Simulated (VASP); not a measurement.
# Lattice of Ti3Pt across functionals and dispersion corrections

How close do the usual functionals, with and without dispersion, come to the cell of Ti3Pt? The levels: LDA, PBEsol, r2SCAN, r2SCAN + rVV10, rev-vdW-DF2, optB88-vdW and BLYP + D3(BJ). The start is a cell from a database of measured crystal structures.

Program: VASP 6.6.1. Level of theory: LDA; plane waves and PAW (Ti_sv, Pt), in the first sound run; inputs show where later runs differ. Results are calculated unless marked as measured.

## Step 1: The starting structure

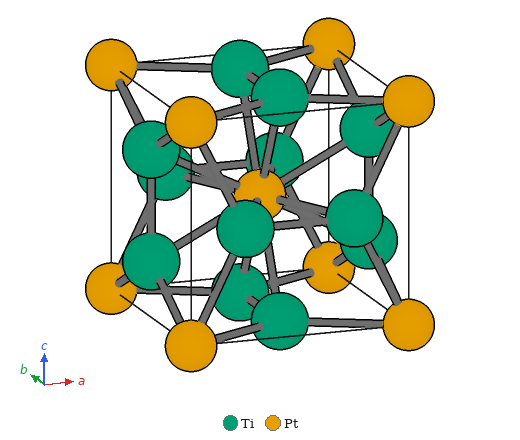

Start, viewed slightly off an axis; titanium teal, platinum orange. Some periodic images of atoms are drawn too.

## Step 2: Relaxation with LDA

The start need not lie at this functional's minimum. ISIF = 3 frees volume, shape and positions, and EDIFFG sets the threshold on forces and stress at which the search stops. LDA, the lowest rung, knows the local density alone.

Contents of INCAR:

```
SYSTEM = Ti3Pt
PREC = Accurate
ENCUT = 520
EDIFF = 1E-06
NELM = 100
ISMEAR = -1
SIGMA = 0.05
LREAL = .FALSE.
ALGO = Normal
GGA = CA
NBANDS = 57
LASPH = .TRUE.
LORBIT = 11
LWAVE = .FALSE.
LCHARG = .FALSE.
KPAR = 8
IBRION = 2
NSW = 60
ISIF = 3
EDIFFG = -0.01
```

Contents of POSCAR:

```
Ti3Pt
1.0
    5.0300000000      0.0000000000      0.0000000000
    0.0000000000      5.0300000000      0.0000000000
    0.0000000000      0.0000000000      5.0300000000
Ti Pt
6 2
Direct
    0.2500000000      0.0000000000      0.5000000000
    0.5000000000      0.7500000000      0.0000000000
    0.7500000000      0.0000000000      0.5000000000
    0.5000000000      0.2500000000      0.0000000000
    0.0000000000      0.5000000000      0.7500000000
    0.0000000000      0.5000000000      0.2500000000
    0.0000000000      0.0000000000      0.0000000000
    0.5000000000      0.5000000000      0.5000000000
```

Contents of KPOINTS:

```
Automatic mesh
0
Gamma
4 4 4
0 0 0
```

PAW data sets: Ti_sv and Pt (PBE family, release 64).

Started as:

```bash
> mpirun -np 8 vasp_std
```

Output:

```text
[banner, memory and clock lines left out]
running    8 mpi-ranks, on    1 nodes
 distrk:  each k-point on    1 cores,    8 groups
 distr:  one band on    1 cores,    1 groups

 POSCAR found type information on POSCAR TiPt
 POSCAR found :  2 types and       8 ions
|                                                                             |
|           W    W    AA    RRRRR   N    N  II  N    N   GGGG   !!!           |
|           W    W   A  A   R    R  NN   N  II  NN   N  G    G  !!!           |
|           W    W  A    A  R    R  N N  N  II  N N  N  G       !!!           |
|           W WW W  AAAAAA  RRRRR   N  N N  II  N  N N  G  GGG   !            |
|           WW  WW  A    A  R   R   N   NN  II  N   NN  G    G                |
|           W    W  A    A  R    R  N    N  II  N    N   GGGG   !!!           |
|                                                                             |
|     For optimal performance we recommend to set                             |
|       NCORE = 2 up to number-of-cores-per-socket                            |
|     NCORE specifies how many cores store one orbital (NPAR=cpu/NCORE).      |
|     This setting can greatly improve the performance of VASP for DFT.       |
|     The default, NCORE=1 might be grossly inefficient on modern             |
|     multi-core architectures or massively parallel machines. Do your        |
|     Unfortunately you need to use the default for GW and RPA                |
|     calculations (for HF NCORE is supported but not extensively tested      |
|     yet).                                                                   |
|                                                                             |

|                                                                             |
|               ----> ADVICE to this user running VASP <----                  |
|                                                                             |
|     You enforced a specific xc type in the INCAR file but a different       |
|     [... a line on the potential file left out ...]
|     I HOPE YOU KNOW WHAT YOU ARE DOING!                                     |
|                                                                             |

 LDA part: xc-table for (Slater(with rela. corr.)+CA(PZ))
 , standard interpolation
 POSCAR, INCAR and KPOINTS ok, starting setup
 FFT: planning ... GRIDC
 FFT: planning ... GRID_SOFT
 FFT: planning ... GRID
 WAVECAR not read
 entering main loop
       N       E                     dE             d eps       ncg     rms          rms(c)
DAV:   1     0.128765109322E+04    0.12877E+04   -0.44850E+04  1156   0.198E+03
DAV:   2     0.106293861540E+03   -0.11814E+04   -0.11504E+04  1140   0.606E+02
DAV:   3    -0.585314337071E+02   -0.16483E+03   -0.15824E+03  1704   0.193E+02
DAV:   4    -0.793549207646E+02   -0.20823E+02   -0.20349E+02  1712   0.614E+01
DAV:   5    -0.808316534785E+02   -0.14767E+01   -0.14721E+01  1743   0.142E+01    0.274E+01
DAV:   6    -0.723690322532E+02    0.84626E+01   -0.28393E+01  1426   0.334E+01    0.685E+00
DAV:   7    -0.720098329075E+02    0.35920E+00   -0.34765E+00  1576   0.848E+00    0.336E+00
DAV:   8    -0.720164046561E+02   -0.65717E-02   -0.51395E-01  1630   0.474E+00    0.137E+00
DAV:   9    -0.720091879690E+02    0.72167E-02   -0.15963E-01  1496   0.186E+00    0.604E-01
DAV:  10    -0.720080070479E+02    0.11809E-02   -0.35870E-02  1518   0.821E-01    0.300E-01
DAV:  11    -0.720085775536E+02   -0.57051E-03   -0.36131E-03  1768   0.302E-01    0.110E-01
DAV:  12    -0.720085329934E+02    0.44560E-04   -0.52095E-04  1472   0.119E-01    0.332E-02
DAV:  13    -0.720085136492E+02    0.19344E-04   -0.68244E-05  1456   0.470E-02    0.954E-03
DAV:  14    -0.720085132900E+02    0.35918E-06   -0.65341E-06  1192   0.169E-02
   1 F= -.72008513E+02 E0= -.71966699E+02  d E =-.720085E+02
 curvature:   0.00 expect dE= 0.000E+00 dE for cont linesearch  0.000E+00
 trial: gam= 0.00000 g(F)=  0.724E-49 g(S)=  0.987E+00 ort = 0.000E+00 (trialstep = 0.100E+01)
 search vector abs. value=  0.987E+00
 bond charge predicted
       N       E                     dE             d eps       ncg     rms          rms(c)
DAV:   1    -0.909797350971E+02   -0.18971E+02   -0.49915E+02  1388   0.160E+02    0.393E+01
DAV:   2    -0.731229190937E+02    0.17857E+02   -0.79819E+01  1372   0.585E+01    0.140E+01
DAV:   3    -0.713217770143E+02    0.18011E+01   -0.18576E+01  1420   0.220E+01    0.641E+00
DAV:   4    -0.713485258771E+02   -0.26749E-01   -0.47416E+00  1484   0.109E+01    0.323E+00
DAV:   5    -0.715044136684E+02   -0.15589E+00   -0.69622E-01  1663   0.283E+00    0.142E+00
DAV:   6    -0.716244700564E+02   -0.12006E+00   -0.26937E-01  1730   0.133E+00    0.125E+00
DAV:   7    -0.717344034814E+02   -0.10993E+00   -0.11595E-01  1496   0.135E+00    0.615E-01
DAV:   8    -0.717514699818E+02   -0.17067E-01   -0.89006E-02  1809   0.819E-01    0.269E-01
DAV:   9    -0.717557178106E+02   -0.42478E-02   -0.90592E-03  1398   0.391E-01    0.101E-01
DAV:  10    -0.717558855479E+02   -0.16774E-03   -0.27685E-03  1743   0.154E-01    0.326E-02
DAV:  11    -0.717559329206E+02   -0.47373E-04   -0.13774E-04  1437   0.546E-02    0.682E-03
DAV:  12    -0.717559405472E+02   -0.76266E-05   -0.50236E-05  1417   0.193E-02    0.400E-03
DAV:  13    -0.717559405251E+02    0.22113E-07   -0.12509E-06   863   0.669E-03
   2 F= -.71755941E+02 E0= -.71721364E+02  d E =0.252573E+00
[...]
3 F= -.72221902E+02 E0= -.72183153E+02  d E =-.213388E+00
 curvature:  -0.19 expect dE=-0.104E-03 dE for cont linesearch -0.104E-03
 ZBRENT: interpolating
 opt :   0.4210  next Energy=   -72.221999 (dE=-0.213E+00)
 bond charge predicted
       N       E                     dE             d eps       ncg     rms          rms(c)
DAV:   1    -0.722233345095E+02   -0.14336E-02   -0.35150E-02  1408   0.143E+00    0.297E-01
DAV:   2    -0.722221033097E+02    0.12312E-02   -0.65280E-03  1466   0.513E-01    0.114E-01
DAV:   3    -0.722219613101E+02    0.14200E-03   -0.11614E-03  1441   0.167E-01    0.401E-02
DAV:   4    -0.722219719067E+02   -0.10597E-04   -0.30569E-04  1498   0.848E-02    0.197E-02
DAV:   5    -0.722219814123E+02   -0.95056E-05   -0.37256E-05  1305   0.221E-02    0.964E-03
DAV:   6    -0.722219964201E+02   -0.15008E-04   -0.48169E-05  1350   0.187E-02    0.128E-02
DAV:   7    -0.722219995541E+02   -0.31340E-05   -0.51767E-06   938   0.999E-03    0.529E-03
DAV:   8    -0.722220007691E+02   -0.12151E-05   -0.43537E-06  1025   0.949E-03    0.136E-03
DAV:   9    -0.722220007349E+02    0.34273E-07   -0.50073E-07   583   0.416E-03
   4 F= -.72222001E+02 E0= -.72183310E+02  d E =-.213487E+00
 curvature:  -0.18 expect dE=-0.150E-05 dE for cont linesearch -0.150E-05
 trial: gam=-0.00291 g(F)=  0.214E-49 g(S)=  0.842E-05 ort = 0.288E-02 (trialstep = 0.884E+00)
 search vector abs. value=  0.172E-09
 reached required accuracy - stopping structural energy minimisation
```

It took 38 s on 8 MPI ranks of Intel Xeon 6975P-C (Granite Rapids), shared host; peak memory 2.2 GiB; 4.1 min of CPU time.

Lines that name or quote the potential files are left out of all logs, and their timing lines are given in words.

Parts of OUTCAR (step 2):

```text
ion  position               nearest neighbor table
   1  0.250  0.000  0.500-   3 2.52   3 2.52   8 2.81   7 2.81   8 2.81   7 2.81
   2  0.500  0.750  0.000-   4 2.52   4 2.52   8 2.81   8 2.81   7 2.81   7 2.81
   3  0.750  0.000  0.500-   1 2.52   1 2.52   8 2.81   7 2.81   8 2.81   7 2.81
   4  0.500  0.250  0.000-   2 2.52   2 2.52   8 2.81   8 2.81   7 2.81   7 2.81
   5  0.000  0.500  0.750-   6 2.52   6 2.52   8 2.81   7 2.81   7 2.81   8 2.81
   6  0.000  0.500  0.250-   5 2.52   5 2.52   8 2.81   7 2.81   7 2.81   8 2.81
   7  0.000  0.000  0.000-   1 2.81   2 2.81   3 2.81   4 2.81   5 2.81   6 2.81   1 2.81   3 2.81
                             5 2.81   6 2.81   2 2.81   4 2.81
   8  0.500  0.500  0.500-   1 2.81   2 2.81   3 2.81   4 2.81   5 2.81   6 2.81   2 2.81   4 2.81
                             1 2.81   3 2.81   5 2.81   6 2.81

  LATTYP: Found a simple cubic cell.
 ALAT       =     5.0300000000

 Subroutine GETGRP returns: Found 48 space group operations
 (whereof 24 operations were pure point group operations)

The static configuration has the point symmetry T_h .
 The point group associated with its full space group is O_h .

 Found     10 irreducible k-points:

   k-points           NKPTS =     10   k-points in BZ     NKDIM =     10   number of bands    NBANDS=     57

   dimension x,y,z NGX =    40 NGY =   40 NGZ =   40
   dimension x,y,z NGXF=    80 NGYF=   80 NGZF=   80

   ENCUT  =  520.0 eV  38.22 Ry    6.18 a.u.   9.35  9.35  9.35*2*pi/ulx,y,z

   NELECT =      92.0000    total number of electrons

 k-points in reciprocal lattice and weights: Automatic mesh
   0.00000000  0.00000000  0.00000000       0.016
   0.25000000  0.00000000  0.00000000       0.094
   0.50000000  0.00000000  0.00000000       0.047
   0.25000000  0.25000000  0.00000000       0.188
   0.50000000  0.25000000  0.00000000       0.188
   0.50000000  0.50000000  0.00000000       0.047
   0.25000000  0.25000000  0.25000000       0.125
   0.50000000  0.25000000  0.25000000       0.188
   0.50000000  0.50000000  0.25000000       0.094
   0.50000000  0.50000000  0.50000000       0.016

 average (electrostatic) potential at core
       1 -69.8250       2 -69.8250       3 -69.8250       4 -69.8250       5 -69.8250
       6 -69.8250       7 -64.5406       8 -64.5406

 E-fermi :   9.7881

 k-point     1 :       0.0000    0.0000    0.0000
  band No.  band energies     occupation
    ...
     45       9.0645      2.00000
     46       9.0645      2.00000
     47       9.3455      1.99971
     48       9.3987      1.99917
     49       9.3987      1.99917
     50      10.9063      0.00000
     51      10.9063      0.00000
     52      11.2442      0.00000
     53      11.2442      0.00000
     54      11.2442      0.00000
    ...

 k-point     2 :       0.2500    0.0000    0.0000
  band No.  band energies     occupation
    ...
     44       9.1485      1.99999
     45       9.4722      1.99640
     46       9.4722      1.99640
     47       9.4868      1.99518
     48       9.7821      1.05954
     49       9.8663      0.34599
     50      10.6928      0.00000
     51      11.0905      0.00000
     52      11.1441      0.00000
     53      11.1715      0.00000
    ...

 k-point     3 :       0.5000    0.0000    0.0000
  band No.  band energies     occupation
    ...
     40       8.6219      2.00000
     41       8.7287      2.00000
     42       8.7287      2.00000
     43       9.1636      1.99999
     44       9.1636      1.99999
     45      10.0004      0.02820
     46      10.0004      0.02820
     47      10.0876      0.00499
     48      10.0876      0.00499
     49      10.6230      0.00000
    ...

  Total       -0.0215724     -0.0215724     -0.0215724      0.0000000      0.0000000     -0.0000000
  in kB       -0.2874500     -0.2874500     -0.2874500      0.0000000      0.0000000     -0.0000000
  external PRESSURE =      -0.2874500 kB  Pullay stress =       0.0000000 kB

  energy-cutoff  :      520.00
  volume of cell :      120.24
      direct lattice vectors                 reciprocal lattice vectors
     4.935701682  0.000000000 -0.000000000     0.202605438 -0.000000000  0.000000000
     0.000000000  4.935701682  0.000000000    -0.000000000  0.202605438 -0.000000000
    -0.000000000  0.000000000  4.935701682     0.000000000 -0.000000000  0.202605438

 POSITION                                       TOTAL-FORCE (eV/Angst)
 -----------------------------------------------------------------------------------
      1.23393      0.00000      2.46785        -0.000000     -0.000000     -0.000000
      2.46785      3.70178      0.00000        -0.000000     -0.000000      0.000000
      3.70178      4.93570      2.46785         0.000000      0.000000      0.000000
      2.46785      1.23393      4.93570         0.000000      0.000000     -0.000000
     -0.00000      2.46785      3.70178        -0.000000     -0.000000     -0.000000
      4.93570      2.46785      1.23393         0.000000      0.000000      0.000000
      4.93570      0.00000     -0.00000        -0.000000      0.000000     -0.000000
      2.46785      2.46785      2.46785        -0.000000      0.000000     -0.000000
 -----------------------------------------------------------------------------------
    total drift:                                0.000000     -0.000000     -0.000000

  FREE ENERGIE OF THE ION-ELECTRON SYSTEM (eV)
  ---------------------------------------------------
  free  energy   TOTEN  =       -72.2220007349 eV

  energy  without entropy=      -72.1446185372  energy(sigma->0) =      -72.18330964

 reached required accuracy - stopping structural energy minimisation

 total charge
# of ion       s       p       d       tot
------------------------------------------
    1        2.247   6.152   2.022  10.421
    2        2.247   6.152   2.022  10.421
    3        2.247   6.152   2.022  10.421
    4        2.247   6.152   2.022  10.421
    5        2.247   6.152   2.022  10.421
    6        2.247   6.152   2.022  10.421
    7        0.833   0.799   7.911   9.543
    8        0.833   0.799   7.911   9.543
--------------------------------------------------
tot         15.147  38.511  27.955  81.613

[... 3 further parts left out ...]
```

CONTCAR:

```
Ti3Pt
   1.00000000000000
     4.9357016815146251    0.0000000000000000   -0.0000000000000000
     0.0000000000000000    4.9357016815146251    0.0000000000000000
    -0.0000000000000000    0.0000000000000000    4.9357016815146251
  Ti              Pt
     6     2
Direct
     0.2500000000000000    0.0000000000000000    0.5000000000000000
     0.5000000000000000    0.7500000000000000    0.0000000000000000
     0.7500000000000000    1.0000000000000000    0.5000000000000000
     0.5000000000000000    0.2500000000000000    1.0000000000000000
     0.0000000000000000    0.5000000000000000    0.7500000000000000
     1.0000000000000000    0.5000000000000000    0.2500000000000000
     1.0000000000000000    0.0000000000000000    0.0000000000000000
     0.5000000000000000    0.5000000000000000    0.5000000000000000
```

The k-mesh is coarse for a metal. The PAW data sets were made with PBE, though LDA sets exist; this is a small mismatch. The run keeps the 48 symmetry operations of its start, so it cannot find a distortion of lower symmetry.

Step by step:

| step | energy less that of the first step (eV) | largest force (eV/Å) | pressure (GPa) | volume (Å³) |
| --- | --- | --- | --- | --- |
| 1 | 0.0000 | 0.0000 | -9.30 | 127.26 |
| 2 | 0.2526 | 0.0000 | 17.35 | 111.01 |
| 3 | -0.2134 | 0.0000 | -0.23 | 120.38 |
| 4 | -0.2135 | 0.0000 | -0.03 | 120.24 |

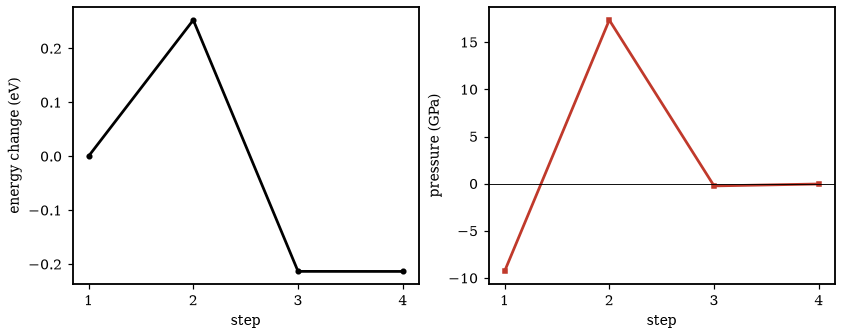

Energy and pressure along the relaxation.

| conventional cell, symmetrised | before | after | change |
| --- | --- | --- | --- |
| a (Å) | 5.030 | 4.936 | -1.9 % |
| b (Å) | 5.030 | 4.936 | -1.9 % |
| c (Å) | 5.030 | 4.936 | -1.9 % |
| volume (Å³/atom) | 15.91 | 15.03 | -5.5 % |

Final coordinates:

```cif
data_structure
_symmetry_space_group_name_H-M 'P 1'
_symmetry_Int_Tables_number 1
_cell_length_a 4.9357
_cell_length_b 4.9357
_cell_length_c 4.9357
_cell_angle_alpha 90.000
_cell_angle_beta 90.000
_cell_angle_gamma 90.000
_cell_volume 120.24
loop_
_atom_site_label
_atom_site_type_symbol
_atom_site_fract_x
_atom_site_fract_y
_atom_site_fract_z
_atom_site_occupancy
Ti1 Ti 0.25000 0.00000 0.50000 1
Ti2 Ti 0.50000 0.75000 0.00000 1
Ti3 Ti 0.75000 0.00000 0.50000 1
Ti4 Ti 0.50000 0.25000 0.00000 1
Ti5 Ti 0.00000 0.50000 0.75000 1
Ti6 Ti 0.00000 0.50000 0.25000 1
Pt7 Pt 0.00000 0.00000 0.00000 1
Pt8 Pt 0.50000 0.50000 0.50000 1
```

Numbers from this step:

```yaml
electrons: 92
bands: 57
irreducible_k_points: 10
symmetry_operations: 48
free_energy_toten: -72.2220 eV
energy_at_zero_smearing: -72.1833 eV
fermi_energy: 9.788 eV
pressure: -0.02875 GPa
metallic: yes
scf_cycles_over_all_ionic_steps: 48
```

It ends with forces that vanish by symmetry and a pressure of -0.03 GPa. The volume lies -5.5 % from that of the database's start, which holds the thermal and zero-point expansion of its experiment. LDA is known to overbind. The conventional cell has a = 4.936 Å.

(Part 1 of 3 ends here.)

[Lines on the potential files, build, host, timing and source positions are cut from VASP's logs without a mark.]

[Logs are printed without paths, hosts, clocks, repeated set-up lines and the standing remarks that a program may print on its own settings, such as how far it seeks lower states.]

[Hosts, paths, dates, database ids (printed as entryN), source tags and the programs' standing remarks are cut or masked in the printed files.]

[A measured line is paired with the nearest computed mode of its activity, which favours agreement.]

[In band tables of VASP the shares of atoms and orbitals are scaled to a sum of 1 inside the atoms' spheres.]
